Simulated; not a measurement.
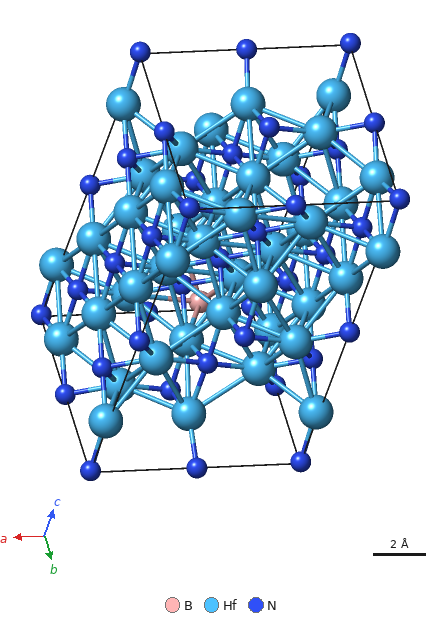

The structure as given in the input (ball-and-stick view of the cell of the calculation, seen at an oblique angle). An atom can appear more than once, as a periodic image.

Geometry relaxation, with input and output: Hf₃₁BN₁₆ (part 1 of 5)

System: Hf₃₁BN₁₆ (defect cell, 48 atoms in the cell).
Method: DFT PBE, scalar-relativistic, plane waves, PAW, spin-polarised.

The structure derives from a Materials Project entry.

## Input
```yaml
crystal:
  lattice:
    - [5.313124, 5.313124, -3.242098]
    - [-5.313124, 5.313124, 3.242098]
    - [5.313124, -5.313124, 9.726295]
  atoms:
    - { symbol: B, position: [0.294709559, 0.074094438, 0.0760103192], spin: 0.5 }
    - { symbol: Hf, position: [0.295536, 0.323884, 0.323884] }
    - { symbol: Hf, position: [0.795536, 0.573884, 0.073884] }
    - { symbol: Hf, position: [0.295536, 0.573884, 0.573884] }
    - { symbol: Hf, position: [0.295536, 0.823884, 0.823884] }
    - { symbol: Hf, position: [0.795536, 0.823884, 0.323884] }
    - { symbol: Hf, position: [0.795536, 0.073884, 0.573884] }
    - { symbol: Hf, position: [0.795536, 0.323884, 0.823884] }
    - { symbol: Hf, position: [0.204464, 0.676116, 0.176116] }
    - { symbol: Hf, position: [0.204464, 0.926116, 0.426116] }
    - { symbol: Hf, position: [0.204464, 0.176116, 0.676116] }
    - { symbol: Hf, position: [0.711698426, 0.1803604238, 0.1815475258] }
    - { symbol: Hf, position: [0.704464, 0.426116, 0.426116] }
    - { symbol: Hf, position: [0.204464, 0.426116, 0.926116] }
    - { symbol: Hf, position: [0.704464, 0.676116, 0.676116] }
    - { symbol: Hf, position: [0.704464, 0.926116, 0.926116] }
    - { symbol: Hf, position: [0.0010192912, 0.2725459349, 0.0754852006] }
    - { symbol: Hf, position: [0.0, 0.528348, 0.323884] }
    - { symbol: Hf, position: [0.5129111517, 0.7781964082, 0.0754679659] }
    - { symbol: Hf, position: [0.0, 0.778348, 0.573884] }
    - { symbol: Hf, position: [0.0017532653, 0.0302875077, 0.8251993469] }
    - { symbol: Hf, position: [0.5052792042, 0.034375096, 0.3311929814] }
    - { symbol: Hf, position: [0.5, 0.278348, 0.573884] }
    - { symbol: Hf, position: [0.5, 0.528348, 0.823884] }
    - { symbol: Hf, position: [0.001126465, 0.969985043, 0.1780658472] }
    - { symbol: Hf, position: [0.0, 0.221652, 0.426116] }
    - { symbol: Hf, position: [0.4969513445, 0.4697186176, 0.1719860187] }
    - { symbol: Hf, position: [0.0, 0.471652, 0.676116] }
    - { symbol: Hf, position: [0.0052692456, 0.7258768582, 0.925005593] }
    - { symbol: Hf, position: [0.5, 0.721652, 0.426116] }
    - { symbol: Hf, position: [0.5, 0.971652, 0.676116] }
    - { symbol: Hf, position: [0.4981432898, 0.2181582897, 0.9210984576] }
    - { symbol: "N", position: [-0.0020460623, -0.004168101, 0.0039620056], spin: 0.5 }
    - { symbol: "N", position: [0.0, 0.25, 0.25] }
    - { symbol: "N", position: [0.5, 0.5, 0.0] }
    - { symbol: "N", position: [0.0, 0.5, 0.5] }
    - { symbol: "N", position: [0.0, 0.75, 0.75] }
    - { symbol: "N", position: [0.5, 0.75, 0.25] }
    - { symbol: "N", position: [0.5, 0.0, 0.5] }
    - { symbol: "N", position: [0.5, 0.25, 0.75] }
    - { symbol: "N", position: [0.0, 0.5, 0.0] }
    - { symbol: "N", position: [0.0, 0.75, 0.25] }
    - { symbol: "N", position: [0.0, 0.0, 0.5] }
    - { symbol: "N", position: [0.4921265649, 0.0023422192, 0.0010689972], spin: 0.5 }
    - { symbol: "N", position: [0.504059146, 0.2511568616, 0.2524419702], spin: 0.5 }
    - { symbol: "N", position: [0.0, 0.25, 0.75] }
    - { symbol: "N", position: [0.5, 0.5, 0.5] }
    - { symbol: "N", position: [0.5, 0.75, 0.75] }
magnetization:
  spin_polarized: true
basis:
  ecutwfc: 420
  fft_grid_basis: typed
kpoints:
  mp_grid: { grid: [2, 2, 2] }
hamiltonian:
  xc: pbe
  pseudopotentials: { kind: paw }
scf:
  occupations: { method: gaussian, width: 0.05 }
output:
  forces: true
  stress: false
  eigenvalues: false
  bader: false
  write_density: false
  volumetric_format: npy
  populations: true
relax:
  adjacent_minimum: "off"
  max_steps: 30
  f_tol: 0.05
```

Launch command:
```bash
dft run input.yaml --threads 8 --pin off --max-ram 16384MiB --backend cpu --events-out ev --progress --plain --runs-dir out
```

## The program's output
```
settings of this run that can trade accuracy for cost: output.eigenvalues: false. Do not mix this run's numbers with those of runs without the same settings; the input reference describes each key
Engine: dft, x86_64-unknown-linux-gnu
Pseudopotentials: kind: paw
Pseudopotential: B, paw, valence charge 3, recommended cutoff 420 eV (normal), B.paw
Pseudopotential: Hf, paw, valence charge 26, recommended cutoff 420 eV (normal), Hf.paw
Pseudopotential: N, paw, valence charge 5, recommended cutoff 420 eV (normal), N.paw
Functional definition: PBE
  parameter kappa = 0.804
  parameter beta = 0.06672455060314922
  exchange = pbe_x(kappa = kappa, mu = beta*pi^2/3)
  correlation = pbe_c(beta = beta)
Crystal: 48 atoms, lattice volume = 732.177 Å³
Basis set: ecut = 420 eV, 14327 PW (Γ), exchange–correlation on 120×120×180 points (8 copies of the dense FFT grid, shifted against one another)
Bands: 535, of which v1, the nominal top of the filled ones, is band 445 counted from 1 (444 counted from 0)
Symmetry: 1 space group operations
Space group: P1 (ITA 1), of the structure as read, at distance tolerance 9.0e-5 Å
Magnetic group: BNS 1.1 (UNI 1), of the structure as read, at distance tolerance 9.0e-5 Å
k-points: 8
Non-local potential: B, projectors of the file, l = 0: 2, l = 1: 2, l = 2: 1
Non-local potential: Hf, projectors of the file, l = 0: 3, l = 1: 2, l = 2: 2, l = 3: 3
Non-local potential: N, projectors of the file, l = 0: 2, l = 1: 2, l = 2: 1
PAW form: soft (Blöchl's): semilocal exchange-correlation on the pseudo side does not see the compensation charge
PAW one-centre angular grid: B, 110 points (default); XC on 64 Gauss nodes
PAW one-centre angular grid: Hf, 590 points (default); XC on 64 Gauss nodes
PAW one-centre angular grid: N, 110 points (default); XC on 64 Gauss nodes
Initial density: superposition of atomic densities (chi_scale 0.1, normalization cell, long waves kept (reshape's long-wave potential 0.24 eV rms))
Starting moments: Σ|m| = 2 μB on 4 of 48 sites
Initial wavefunctions: pseudopotential atomic-orbital guess
Functional: x = pbe(κ = 0.804, μ = 0.2195149727645171), c = pbe(β = 0.06672455060314922)
SCF iter   1: F=—  HF=-493715.288340 eV  |F-HF|=—  |Δ(HF+E_count)|=         —  Δρ=3.06e-2 (↑3.06e-2 ↓2.36e-2)  dr2=7.97e1  dr2_m=2.36e-1  M=0.411 μB ∫|m|=0.640 μB  β_m=0.30  ethr=3.10e-3  ⟨swp⟩=3.8  Hψ=23851  notcnv=0  defer=127
Mixer restart at iter 1: flushing history
preconditioner: auto → Kerker (q_TF=auto, 2.818 Å⁻¹)  [metal: Δε(μ)=0.007 eV  Ē_g=17.419 eV  σ=0.050 eV  W_gap=0.07  n_scr=284 (ndim 8)  ℏωp=39.5 eV  f_vac=0.000  D(μ)=22.61/eV (n_scr^D=164)]
spin=Collinear: Kerker preconditioning applied to the charge; magnetization (m = ρ↑ − ρ↓) channel mixes plain (no charge-response kernel on spin).
SCF iter   2: F=—  HF=-493711.616168 eV  |F-HF|=—  |Δ(HF+E_count)|=    3.67e0  Δρ=2.12e-2 (↑2.12e-2 ↓1.68e-2)  dr2=4.57e1  dr2_m=1.40e-1  M=0.288 μB ∫|m|=0.537 μB  β_m=0.65  ethr=3.10e-3  ⟨swp⟩=1.9  Hψ=9927  notcnv=0  defer=933
SCF iter   3: F=—  HF=-493711.854699 eV  |F-HF|=—  |Δ(HF+E_count)|=   2.39e-1  Δρ=7.67e-3 (↑6.17e-3 ↓7.67e-3)  dr2=2.26e0  dr2_m=6.44e-3  M=0.039 μB ∫|m|=0.178 μB  β_m=0.80  ethr=3.10e-3  ⟨swp⟩=2.0  Hψ=10113  notcnv=0  defer=1295
SCF iter   4: F=—  HF=-493712.522206 eV  |F-HF|=—  |Δ(HF+E_count)|=   6.68e-1  Δρ=3.50e-3 (↑3.50e-3 ↓3.33e-3)  dr2=3.96e-1  dr2_m=7.08e-4  M=0.022 μB ∫|m|=0.080 μB  β_m=0.67  ethr=2.54e-4  ⟨swp⟩=2.8  Hψ=17151  notcnv=0  defer=1297
SCF iter   5: F=—  HF=-493712.238190 eV  |F-HF|=—  |Δ(HF+E_count)|=   2.84e-1  Δρ=1.80e-3 (↑1.80e-3 ↓1.64e-3)  dr2=1.31e-1  dr2_m=2.14e-4  M=0.014 μB ∫|m|=0.054 μB  β_m=0.71  ethr=4.45e-5  ⟨swp⟩=2.0  Hψ=15823  notcnv=0  defer=1297
SCF iter   6: F=—  HF=-493712.234185 eV  |F-HF|=—  |Δ(HF+E_count)|=         —  Δρ=6.05e-4 (↑5.86e-4 ↓6.05e-4)  dr2=2.01e-2  dr2_m=2.66e-5  M=0.001 μB ∫|m|=0.025 μB  β_m=0.71  ethr=1.48e-5  ⟨swp⟩=2.0  Hψ=13575  notcnv=0  defer=1297
SCF iter   7: F=—  HF=-493712.233679 eV  |F-HF|=—  |Δ(HF+E_count)|=   5.06e-4  Δρ=3.01e-4 (↑2.85e-4 ↓3.01e-4)  dr2=5.15e-3  dr2_m=7.56e-6  M=-0.001 μB ∫|m|=0.013 μB  β_m=0.85  ethr=2.27e-6  ⟨swp⟩=2.0  Hψ=10623  notcnv=0  defer=1297
SCF iter   8: F=—  HF=-493712.233349 eV  |F-HF|=—  |Δ(HF+E_count)|=   3.30e-4  Δρ=1.32e-4 (↑1.24e-4 ↓1.32e-4)  dr2=9.10e-4  dr2_m=1.16e-6  M=-0.001 μB ∫|m|=0.005 μB  β_m=0.77  ethr=5.80e-7  ⟨swp⟩=2.0  Hψ=15677  notcnv=0  defer=1297
SCF iter   9: F=—  HF=-493712.233064 eV  |F-HF|=—  |Δ(HF+E_count)|=   2.86e-4  Δρ=6.96e-5 (↑6.72e-5 ↓6.96e-5)  dr2=2.51e-4  dr2_m=4.49e-7  M=-0.001 μB ∫|m|=0.002 μB  β_m=0.67  ethr=1.02e-7  ⟨swp⟩=2.0  Hψ=15601  notcnv=0  defer=1297
SCF iter  10: F=—  HF=-493712.232948 eV  |F-HF|=—  |Δ(HF+E_count)|=   1.16e-4  Δρ=3.31e-5 (↑3.31e-5 ↓3.06e-5)  dr2=2.92e-5  dr2_m=8.13e-8  M=-0.000 μB ∫|m|=0.001 μB  β_m=0.79  ethr=2.83e-8  ⟨swp⟩=2.0  Hψ=15508  notcnv=0  defer=1297
SCF iter  11: F=-493712.232940 eV  HF=-493712.232946 eV  |F-HF|=5.67e-6  |Δ(HF+E_count)|=   1.95e-6  Δρ=1.39e-5 (↑1.39e-5 ↓1.33e-5)  dr2=7.91e-6  dr2_m=4.64e-9  M=-0.000 μB ∫|m|=0.001 μB  ethr=3.28e-9  ⟨swp⟩=3.4  Hψ=22984  notcnv=0
WARN: the starting moments were not kept: the SCF closed with an absolute magnetisation of 5.6e-4 μB, where they sum to 2 μB in size (4 sites). That is at most 0.1 of that sum. Measured as dr2_m measures the in/out step, that magnetisation stands 3.8e-9 eV from none, at or under the dr2_threshold of 6.3e-5 eV: it is no larger than a step whose dr2_m would equal this threshold. The system may hold no moment; this SCF shows only that its start led to no more than that. To try another start: raise the starting moments (crystal.atoms[].spin, magnetization.per_species, magnetization.initial_magnetization, or on a non-collinear deck that types none of these the spinor_matrix: blocks that start its atoms; where the total moment is fixed, keep their sum and leave initial_magnetization as it is; typed ones take the place of any that the run laid by itself, positive ones on a crystal's lanthanoids without a Hubbard term where scf.initial_density.shell_occupations: [] is typed) or, if the notice of its spin-set hold's release reads "site moments contracting" or "site moments show no strong build", lengthen the hold (scf.mixing.spin_hold: { on: { confirm: 4 } }). Each may lead to a state that holds a moment. A second SCF, from the converged charge density, with the starting moments and any scf.initial_density.shell_occupations laid on it anew, would have followed, and was not run: the deck does not ask for one (magnetization.retry_lost_moments is false, the default). To let it run, set magnetization.retry_lost_moments: true and run the deck again, where that key's refused combinations let it; where memory then withholds it, that run's warning says so.
SCF 1 converged in 11 iterations: F = -493712.232940 eV  dr2 = 7.91e-6
  greatest PAW one-centre occupation: 0.998 electrons in one spin orbital (limit 2), on the Hf atom at site 11 (counted from 0), in its partial waves of l = 0
relax step   1: F+E_penalty+E_count = -493712.23294046 eV  Δ(F+E_penalty+E_count) = +0.000e0 eV  max|allowed force component| = 1.472e0 eV/Å  Δτ_max = 0.0000 Å  (11 SCF iters, dr2 threshold 6.25e-5 eV, accepted)
Initial density: handed on by an earlier stage of this run
Starting moments: Σ|m| = 2 μB on 4 of 48 sites; this step starts from the density that it was given
Initial wavefunctions: those handed on with the density
iter 1 solved again at ethr=6.84e-4 eV; its pass at ethr=3.10e-3 eV (dr2=6.08e0 eV) is discarded
SCF iter   1: F=—  HF=-493713.510416 eV  |F-HF|=—  |Δ(HF+E_count)|=         —  Δρ=6.98e-3 (↑6.98e-3 ↓6.88e-3)  dr2=6.20e0  dr2_m=2.96e-3  M=-0.008 μB ∫|m|=0.035 μB  β_m=0.30  ethr=6.84e-4  ⟨swp⟩=1.5  Hψ=28923  notcnv=0  defer=1300
preconditioner: auto → Kerker (q_TF=auto, 2.818 Å⁻¹)  [metal: Δε(μ)=0.005 eV  Ē_g=17.623 eV  σ=0.050 eV  W_gap=0.06  n_scr=284 (ndim 8)  ℏωp=39.5 eV  f_vac=0.000  D(μ)=22.66/eV (n_scr^D=168)]
spin=Collinear: Kerker preconditioning applied to the charge; magnetization (m = ρ↑ − ρ↓) channel mixes plain (no charge-response kernel on spin).
SCF iter   2: F=—  HF=-493713.295714 eV  |F-HF|=—  |Δ(HF+E_count)|=   2.15e-1  Δρ=4.97e-3 (↑4.97e-3 ↓4.89e-3)  dr2=3.58e0  dr2_m=1.67e-3  M=-0.005 μB ∫|m|=0.026 μB  β_m=0.65  ethr=6.84e-4  ⟨swp⟩=1.2  Hψ=8564  notcnv=0  defer=1300
SCF iter   3: F=—  HF=-493712.950287 eV  |F-HF|=—  |Δ(HF+E_count)|=   3.45e-1  Δρ=1.06e-3 (↑1.06e-3 ↓1.06e-3)  dr2=1.70e-1  dr2_m=7.69e-6  M=-0.001 μB ∫|m|=0.004 μB  β_m=0.60  ethr=4.02e-4  ⟨swp⟩=2.0  Hψ=9451  notcnv=0  defer=1304
SCF iter   4: F=—  HF=-493712.921112 eV  |F-HF|=—  |Δ(HF+E_count)|=   2.92e-2  Δρ=7.63e-4 (↑7.61e-4 ↓7.63e-4)  dr2=3.28e-2  dr2_m=4.82e-6  M=-0.000 μB ∫|m|=0.003 μB  β_m=0.62  ethr=1.92e-5  ⟨swp⟩=2.2  Hψ=16046  notcnv=0  defer=1298
SCF iter   5: F=—  HF=-493712.918008 eV  |F-HF|=—  |Δ(HF+E_count)|=   3.10e-3  Δρ=3.26e-4 (↑3.26e-4 ↓3.25e-4)  dr2=4.67e-3  dr2_m=2.28e-6  M=-0.000 μB ∫|m|=0.001 μB  β_m=0.66  ethr=3.69e-6  ⟨swp⟩=2.0  Hψ=13696  notcnv=0  defer=1300
SCF iter   6: F=—  HF=-493712.917144 eV  |F-HF|=—  |Δ(HF+E_count)|=   8.65e-4  Δρ=1.16e-4 (↑1.16e-4 ↓1.16e-4)  dr2=7.33e-4  dr2_m=1.86e-7  M=-0.000 μB ∫|m|=0.000 μB  β_m=0.83  ethr=5.25e-7  ⟨swp⟩=2.0  Hψ=13608  notcnv=0  defer=1300
SCF iter   7: F=—  HF=-493712.917152 eV  |F-HF|=—  |Δ(HF+E_count)|=   8.73e-6  Δρ=4.02e-5 (↑4.01e-5 ↓4.02e-5)  dr2=1.20e-4  dr2_m=1.39e-8  M=0.000 μB ∫|m|=0.000 μB  β_m=0.92  ethr=8.25e-8  ⟨swp⟩=2.0  Hψ=15672  notcnv=0  defer=1300
SCF iter   8: F=-493712.917066 eV  HF=-493712.917148 eV  |F-HF|=8.24e-5  |Δ(HF+E_count)|=   4.23e-6  Δρ=2.46e-5 (↑2.46e-5 ↓2.46e-5)  dr2=2.77e-5  dr2_m=1.85e-9  M=0.000 μB ∫|m|=0.000 μB  ethr=1.12e-8  ⟨swp⟩=3.1  Hψ=33274  notcnv=0
the starting moments were not kept: the SCF closed with an absolute magnetisation of 7.1e-5 μB, where they sum to 2 μB in size (4 sites). That is at most 0.1 of that sum. Measured as dr2_m measures the in/out step, that magnetisation stands 1.6e-10 eV from none, at or under the dr2_threshold of 1.0e-4 eV: it is no larger than a step whose dr2_m would equal this threshold.
SCF 2 converged in 8 iterations: F = -493712.917066 eV  dr2 = 2.77e-5
relax step   2: F+E_penalty+E_count = -493712.91706561 eV  Δ(F+E_penalty+E_count) = -6.841e-1 eV  max|allowed force component| = 6.592e-1 eV/Å  Δτ_max = 0.1949 Å  (8 SCF iters, dr2 threshold 1.00e-4 eV, accepted)
[... from here on the SCF iterations and repeated set-up lines of each step are left out, up to the last step ...]
SCF 3 converged in 7 iterations: F = -493713.305627 eV  dr2 = 1.61e-5
relax step   3: F+E_penalty+E_count = -493713.30562656 eV  Δ(F+E_penalty+E_count) = -3.886e-1 eV  max|allowed force component| = 1.270e0 eV/Å  Δτ_max = 0.1636 Å  (7 SCF iters, dr2 threshold 2.72e-5 eV, accepted)
SCF 4 converged in 7 iterations: F = -493713.854640 eV  dr2 = 6.14e-6
relax step   4: F+E_penalty+E_count = -493713.85463991 eV  Δ(F+E_penalty+E_count) = -5.490e-1 eV  max|allowed force component| = 1.879e0 eV/Å  Δτ_max = 0.1950 Å  (7 SCF iters, dr2 threshold 1.00e-4 eV, accepted)
SCF 5 converged in 7 iterations: F = -493714.527957 eV  dr2 = 1.28e-5
relax step   5: F+E_penalty+E_count = -493714.52795664 eV  Δ(F+E_penalty+E_count) = -6.733e-1 eV  max|allowed force component| = 1.761e0 eV/Å  Δτ_max = 0.1945 Å  (7 SCF iters, dr2 threshold 1.00e-4 eV, accepted)
SCF 6 converged in 7 iterations: F = -493714.790582 eV  dr2 = 1.42e-5
relax step   6: F+E_penalty+E_count = -493714.79058178 eV  Δ(F+E_penalty+E_count) = -2.626e-1 eV  max|allowed force component| = 1.797e0 eV/Å  Δτ_max = 0.1941 Å  (7 SCF iters, dr2 threshold 1.00e-4 eV, accepted)
SCF 7 converged in 7 iterations: F = -493714.930501 eV  dr2 = 3.14e-5
relax step   7: F+E_penalty+E_count = -493714.93050122 eV  Δ(F+E_penalty+E_count) = -1.399e-1 eV  max|allowed force component| = 8.820e-1 eV/Å  Δτ_max = 0.2000 Å  (7 SCF iters, dr2 threshold 1.00e-4 eV, accepted)
SCF 8 converged in 6 iterations: F = -493715.024668 eV  dr2 = 8.39e-5
relax step   8: F+E_penalty+E_count = -493715.02466812 eV  Δ(F+E_penalty+E_count) = -9.417e-2 eV  max|allowed force component| = 1.696e-1 eV/Å  Δτ_max = 0.2000 Å  (6 SCF iters, dr2 threshold 1.00e-4 eV, accepted)
SCF 9 converged in 11 iterations: F = -493715.041725 eV  dr2 = 1.39e-8
relax step   9: F+E_penalty+E_count = -493715.04172521 eV  Δ(F+E_penalty+E_count) = -1.706e-2 eV  max|allowed force component| = 2.146e-1 eV/Å  Δτ_max = 0.0994 Å  (11 SCF iters, accepted)
SCF 10 converged in 8 iterations: F = -493715.060513 eV  dr2 = 1.37e-6
relax step  10: F+E_penalty+E_count = -493715.06051327 eV  Δ(F+E_penalty+E_count) = -1.879e-2 eV  max|allowed force component| = 1.468e-1 eV/Å  Δτ_max = 0.1152 Å  (8 SCF iters, dr2 threshold 2.88e-6 eV, accepted)
SCF 11 converged in 8 iterations: F = -493715.086436 eV  dr2 = 5.97e-6
relax step  11: F+E_penalty+E_count = -493715.08643557 eV  Δ(F+E_penalty+E_count) = -2.592e-2 eV  max|allowed force component| = 2.515e-1 eV/Å  Δτ_max = 0.1947 Å  (8 SCF iters, dr2 threshold 1.01e-5 eV, accepted)
SCF 12 converged in 8 iterations: F = -493715.146753 eV  dr2 = 1.12e-5
relax step  12: F+E_penalty+E_count = -493715.14675338 eV  Δ(F+E_penalty+E_count) = -6.032e-2 eV  max|allowed force component| = 5.004e-1 eV/Å  Δτ_max = 0.1956 Å  (8 SCF iters, dr2 threshold 2.96e-5 eV, accepted)
SCF 13 converged in 7 iterations: F = -493715.212364 eV  dr2 = 5.09e-5
relax step  13: F+E_penalty+E_count = -493715.21236385 eV  Δ(F+E_penalty+E_count) = -6.561e-2 eV  max|allowed force component| = 6.919e-1 eV/Å  Δτ_max = 0.1902 Å  (7 SCF iters, dr2 threshold 1.00e-4 eV, accepted)
SCF 14 converged in 8 iterations: F = -493715.282475 eV  dr2 = 3.09e-5
relax step  14: F+E_penalty+E_count = -493715.28247537 eV  Δ(F+E_penalty+E_count) = -7.011e-2 eV  max|allowed force component| = 7.754e-1 eV/Å  Δτ_max = 0.1886 Å  (8 SCF iters, dr2 threshold 1.00e-4 eV, accepted)
SCF 15 converged in 6 iterations: F = -493715.327996 eV  dr2 = 7.93e-5
relax step  15: F+E_penalty+E_count = -493715.32799629 eV  Δ(F+E_penalty+E_count) = -4.552e-2 eV  max|allowed force component| = 4.751e-1 eV/Å  Δτ_max = 0.0994 Å  (6 SCF iters, dr2 threshold 1.00e-4 eV, accepted)
SCF 16 converged in 6 iterations: F = -493715.335593 eV  dr2 = 7.72e-5
relax step  16: F+E_penalty+E_count = -493715.33559313 eV  Δ(F+E_penalty+E_count) = -7.597e-3 eV  max|allowed force component| = 1.714e-1 eV/Å  Δτ_max = 0.0947 Å  (6 SCF iters, dr2 threshold 8.47e-5 eV, accepted)
SCF 17 converged in 8 iterations: F = -493715.348174 eV  dr2 = 1.85e-6
relax step  17: F+E_penalty+E_count = -493715.34817363 eV  Δ(F+E_penalty+E_count) = -1.258e-2 eV  max|allowed force component| = 2.262e-1 eV/Å  Δτ_max = 0.1087 Å  (8 SCF iters, dr2 threshold 3.83e-6 eV, accepted)
SCF 18 converged in 8 iterations: F = -493715.360784 eV  dr2 = 1.73e-6
```

Time and hardware: the run behind this (48 atoms in its input) took 15 min (wall time) on 8 threads of Intel Xeon 6975P-C (Granite Rapids), with a peak memory of 11 GiB. The host was shared, and the program was a development build.
